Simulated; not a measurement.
# N on a Ta(111) slab cut from the Fm-3m phase: a line through a two-coordinate scan

Aim: follow the energy of N on a Ta(111) slab cut from the Fm-3m phase (3 atoms of substrate and one adsorbate in a 1 × 1 cell) along one coordinate, height of N4 above the plane of Ta3, with the other held at position of N4 along the long diagonal of the hexagonal surface cell, from above Ta3 = 0.00 Å.

Method: DFT LDA, scalar-relativistic, plane waves, PAW.

29 further runs of the same task are left out: 29 set aside as unsound or not needed. Runs told in other sessions of the task aren't counted.

## 1. The system as given

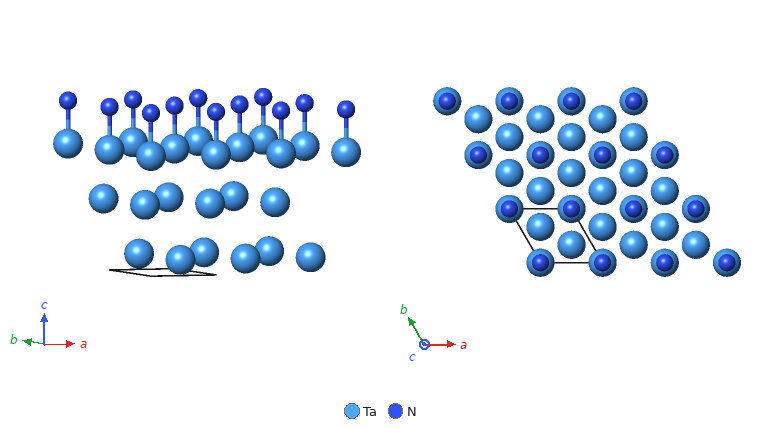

Start, viewed from the side (left, normal up) and from above (right); tantalum blue, nitrogen blue; 3×3 surface cells (two deep in side views), with atoms on the cell's edges repeated; the outline under the slab is one cell, and the vacuum is left out.

Coordinates:

```xyz
4
Lattice="2.9274 0.0000 0.0000 -1.4637 2.5352 0.0000 0.0000 0.0000 21.7804" Properties=species:S:1:pos:R:3 pbc="T T T"
Ta    1.4637    0.8451    4.0000
Ta    0.0000    1.6901    6.3902
Ta    0.0000    0.0000    8.7804
N     0.0000    0.0000   10.7004
```

This is the geometry of the first run shown, built on a cell relaxed beforehand with the same method.

## 2. The scan

Atoms count from 1 in the order of the input.

N is moved along a line over the surface and along the normal, above a rigid substrate.

First coordinate, position of N4 along the long diagonal of the hexagonal surface cell, from above Ta3: 9 values from 0.00 to 4.51 Å, periodic. Second coordinate, height of N4 above the plane of Ta3: 8 values from 1.27 to 4.17 Å.

Nothing else is relaxed. Points are written as (first, second).

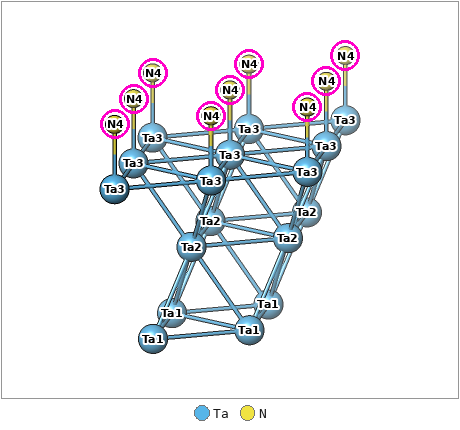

The geometry at (0.00 Å, 1.92 Å). Rings mark the moved atoms.

## 3. Point (0.00 Å, 1.92 Å)

A dipole layer in the vacuum cancels the field that periodic copies would set up if the slab's two faces differ.

input.yaml reads:

```yaml
crystal:
  lattice:
    - [2.9274048678, 0.0, 0.0]
    - [-1.4637024339, 2.5352069827, 0.0]
    - [0.0, 0.0, 21.7804321296]
  atoms:
    - { symbol: Ta, position: [0.6666666667, 0.3333333333, 0.1836510853] }
    - { symbol: Ta, position: [0.3333333333, 0.6666666667, 0.293392529] }
    - { symbol: Ta, position: [0.0, 0.0, 0.4031339726] }
    - { symbol: "N", position: [0.0, 0.0, 0.4912864936], spin: 3.0 }
basis:
  ecutwfc: 420
kpoints:
  mp_grid: { grid: [9, 9, 1] }
hamiltonian:
  xc: lda
  pseudopotentials: { kind: paw, paw: { folder: soft_1 } }
scf:
  occupations: { method: gaussian, width: 0.1 }
output:
  forces: true
  eigenvalues: true
  populations: true
magnetization:
  spin_polarized: true
efield:
  axis: 3
  dipole_correction: true
  ramp_width: 0.04
```

On the command line:

```sh
> dft run input.yaml --threads 1 --pin off --max-ram 3072MiB --backend cpu --events-out ev --progress --plain --runs-dir out
```

Standard output, cut to the lines that bear on the results:

```text
Warning: <dir> the record states the generating functional pbe (its physics header spells it `PBE`), which answers neither for hamiltonian.xc's functional nor for the lda family's — results may be inconsistent (PPs are generated against a specific XC)
[...]
Warning: RAYON_NUM_THREADS=1 ignored (pool sized by the plan → 1); use --threads N
[...]
Pseudopotentials: kind: paw
Pseudopotential: Ta, paw, valence charge 13, recommended cutoff 420 eV (normal), <dir>
Pseudopotential: N, paw, valence charge 5, recommended cutoff 420 eV (normal), <dir>
Functional definition: SPW92
[...]
Crystal: 4 atoms, lattice volume = 161.645 Å³
Basis set: ecut = 420 eV, 3133 PW (Γ)
Bands: 29, of which v1, the nominal top of the filled ones, is band 22 counted from 1 (21 counted from 0)
Symmetry: 6 space group operations
k-points: 12 of 81 (time reversal used)
[...]
Starting moments: Σ|m| = 3 μB on 1 of 4 sites
[...]
SCF iter   1: F=—  HF=-29419.855019 eV  |F-HF|=—  |Δ(HF+E_count)|=         —  Δρ=4.02e-2 (↑3.38e-2 ↓4.02e-2)  dr2=2.09e1  dr2_m=1.52e0  M=0.904 μB ∫|m|=1.306 μB  β_m=0.43  ethr=3.10e-3  p=-0.000 e·Å  D=-4.95e-7 V/Å  ΔV_dip=0.00 eV  dr2_dipole=6.00e0  V_vac-E_F(+/−)=7.74/7.74 eV  ⟨swp⟩=7.3 [...]
spin=Collinear: LDOS preconditioning applied to the charge; magnetization (m = ρ↑ − ρ↓) channel mixes plain (no charge-response kernel on spin).
[...]
density mixer auto → msr1: a metal under ldos (density of states about μ 2.30 of a free-electron gas's, 14 screened modes)
[...]
SCF iter  19: F=-29418.442220 eV  HF=-29418.442220 eV  |F-HF|=4.26e-10  |Δ(HF+E_count)|=  3.89e-10  Δρ=1.27e-7 (↑1.18e-7 ↓1.27e-7)  dr2=3.90e-10  dr2_m=3.00e-12  M=0.000 μB ∫|m|=0.000 μB  ethr=3.56e-12  p=-0.146 e·Å  D=-1.63e-1 V/Å  ΔV_dip=3.55 eV  dr2_dipole=1.16e-10  [...]
WARN: the starting moments were not kept: the SCF closed with an absolute magnetisation of 7.9e-5 μB, where they sum to 3 μB in size (1 site). That is at most 0.1 of that sum. Measured as dr2_m measures the in/out step, that magnetisation stands 2.8e-9 eV from none, at or under the [...]
SCF converged after 19 iterations
Magnetization: 0.0001 μB (22.0000 up, 22.0000 down)
Absolute magnetization: 0.0001 μB (∫|ρ↑−ρ↓|, with the PAW one-centre terms)
Spin contamination: 0.0000 ħ² per cell (⟨S²⟩ above its minimum at these occupations)
Per-site moments (μB) at R_I (Å): [(6.686632007844468e-7, 1.2075545079729715), (4.133685730968826e-6, 1.2075545074924907), (-1.1709005370898929e-6, 0.7920000002861254), (4.623830968160307e-5, 0.7920000002861254)]
Free energy (F): -29418.442220 eV
[...]
E sigma→0 (E₀):  -29418.427233 eV
Entropy (-TS):   -0.029974 eV (-7.493 meV/atom)
Fermi energy:    2.290074 eV
Dipole field:    D = -0.163003 V/Å  (p = -0.145611 e·Å, saw-weighted, corrected)
Work function:   Φ+ = 8.5363 eV   Φ− = 4.9860 eV
Levels:          The Fermi level and band energies are counted from a zero that moves with the ramp; work functions are not
[...]
--- Forces (eV/Å), atoms counted from 1 ---
  atom   1  Ta    -0.00000000     0.00000000    -0.31230186
  atom   2  Ta     0.00000000     0.00000000     0.28627626
  atom   3  Ta     0.00000000    -0.00000000     3.14060510
  atom   4  N      0.00000000     0.00000000    -3.11475626
[...]
--- Band table (eV; the first three rows and the last of 24) ---
[...]
--- Löwdin populations: 4 sites ---
  site symbol       q [e]    m [muB]
     0     Ta     12.9462     0.0000
     1     Ta     12.8837     0.0000
     2     Ta     12.7171    -0.0000
     3      N      5.1718     0.0001
  spilling = 0.006392 (of n_electrons = 44.000000)
```

Run time: 21 s. Hardware: 1 thread of Arm Neoverse V2, shared host; peak memory 0.37 GiB.

This gives work function 8.54 eV (top face), 4.99 eV (bottom face); dipole along +c -0.146 e·Å per cell.

## 4. The run at (0.00 Å, 2.25 Å)

Changes to input.yaml since step 3:

```diff
@@ -9,3 +9,3 @@
     - { symbol: Ta, position: [0.0, 0.0, 0.4031339726] }
-    - { symbol: "N", position: [0.0, 0.0, 0.4912864936], spin: 3.0 }
+    - { symbol: "N", position: [0.0, 0.0, 0.5064377081], spin: 3.0 }
 basis:
@@ -23,2 +23,6 @@
   populations: true
+  write_density: true
+  write_potential: true
+  elf: true
+  volumetric_format: npy
 magnetization:
```

On the command line:

```sh
> dft run input.yaml --threads 1 --pin off --max-ram 3072MiB --backend cpu --events-out ev --progress --plain --runs-dir out
```

Standard output, cut to the lines that bear on the results:

```text
[...]
at 7 of the mixer's solves, the last at iteration 18, it left a direction of its history that read negative out of its fit and stepped the other way along it
WARN: The output density's exchange-correlation potential varies sharply where the density is thin. Do not read a vacuum level from v_tot or v_xc, or from such a field of the output density. On a cell that repeats whose density bears no net charge and no dipole along the vacuum's axis use [...]
SCF converged after 35 iterations
an eigenvalue changed by more than its tolerance at an iteration that met the thresholds in force, so the SCF went on 5 times, its first undamped step at iteration 30: the last check found none over its tolerance
Magnetization: 0.8664 μB (22.4332 up, 21.5668 down)
Absolute magnetization: 1.4133 μB (∫|ρ↑−ρ↓|, with the PAW one-centre terms)
Spin contamination: 0.2489 ħ² per cell (⟨S²⟩ above its minimum at these occupations)
Per-site moments (μB) at R_I (Å): [(-0.025970943703527035, 1.2075545079729715), (-0.005269043531030519, 1.2075545074924907), (-0.08008374260338708, 0.9281249999141588), (0.9551610006599416, 0.9281249999141588)]
Free energy (F): -29417.136639 eV
[...]
E sigma→0 (E₀):  -29417.124800 eV
Entropy (-TS):   -0.023677 eV (-5.919 meV/atom)
Fermi energy:    2.533579 eV
Dipole field:    D = -0.153470 V/Å  (p = -0.137096 e·Å, saw-weighted, corrected)
Work function:   Φ+ = 8.1915 eV   Φ− = 4.8488 eV
Levels:          The Fermi level and band energies are counted from a zero that moves with the ramp; work functions are not
[...]
--- Forces (eV/Å), atoms counted from 1 ---
  atom   1  Ta     0.00000000     0.00000000    -0.30082649
  atom   2  Ta     0.00000000     0.00000000    -0.09481222
  atom   3  Ta     0.00000000    -0.00000000     4.61507176
  atom   4  N     -0.00000000     0.00000000    -4.21937210
[...]
--- Band table (eV; the first three rows and the last of 24) ---
[...]
--- Löwdin populations: 4 sites ---
  site symbol       q [e]    m [muB]
     0     Ta     12.9485    -0.0401
     1     Ta     12.8846    -0.0020
     2     Ta     12.6991    -0.2201
     3      N      5.1953     1.1383
  spilling = 0.006196 (of n_electrons = 44.000000)
```

Run time: 51 s. Hardware: 1 thread of Arm Neoverse V2, shared host; peak memory 0.38 GiB.

Read from this run: work function 8.19 eV (top face), 4.85 eV (bottom face); dipole along +c -0.137 e·Å per cell.

By site:

```
atom  moment in the atom's sphere (μB)  Löwdin electrons
 Ta1                             -0.03             12.95
 Ta2                             -0.01             12.88
 Ta3                             -0.08             12.70
  N4                              0.96              5.20
```

The Löwdin counts miss 0.27 of the 44 electrons, which the atomic orbitals do not span, so they are no charges.

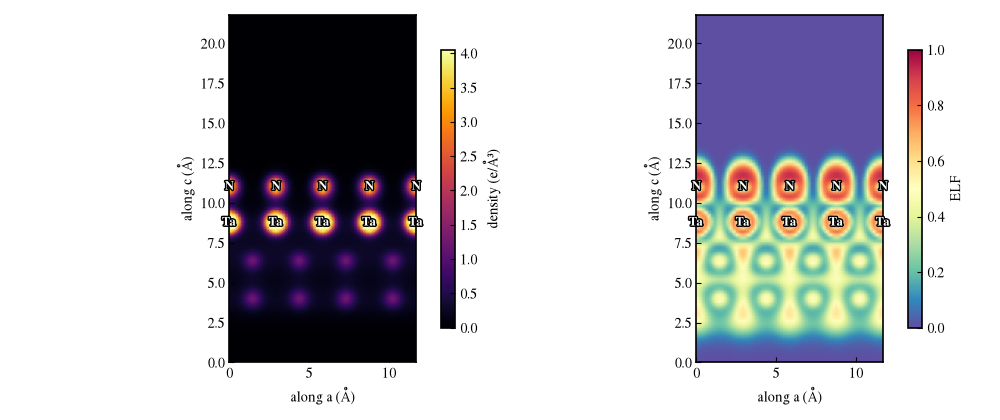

Density (left) and ELF (right) in a lattice plane of the grid's cell (edges 2.93 and 21.78 Å, at 0.000 of the third edge), which holds Ta and N. Only atoms in the plane are labelled; the density scale stops at 4.05 e/Å³. Both are smooth fields of the valence electrons: close to the nuclei they are not physical.

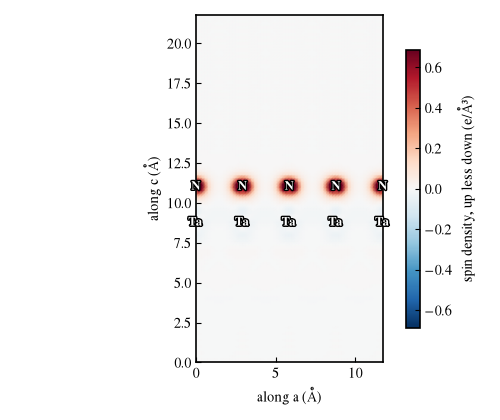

Spin density in a lattice plane of the grid's cell (edges 2.93 and 21.78 Å, at 0.000 of the third edge), which holds Ta and N.

Maxima of ELF outside the ion cores: 0.93 beside N, off the lines to its neighbours, 0.8 Å from N; 0.88 in the shell around N, 0.6 Å from N; 0.69 outside the outer layer, 2.0 Å from Ta.

(Part 1 of 2 ends here.)
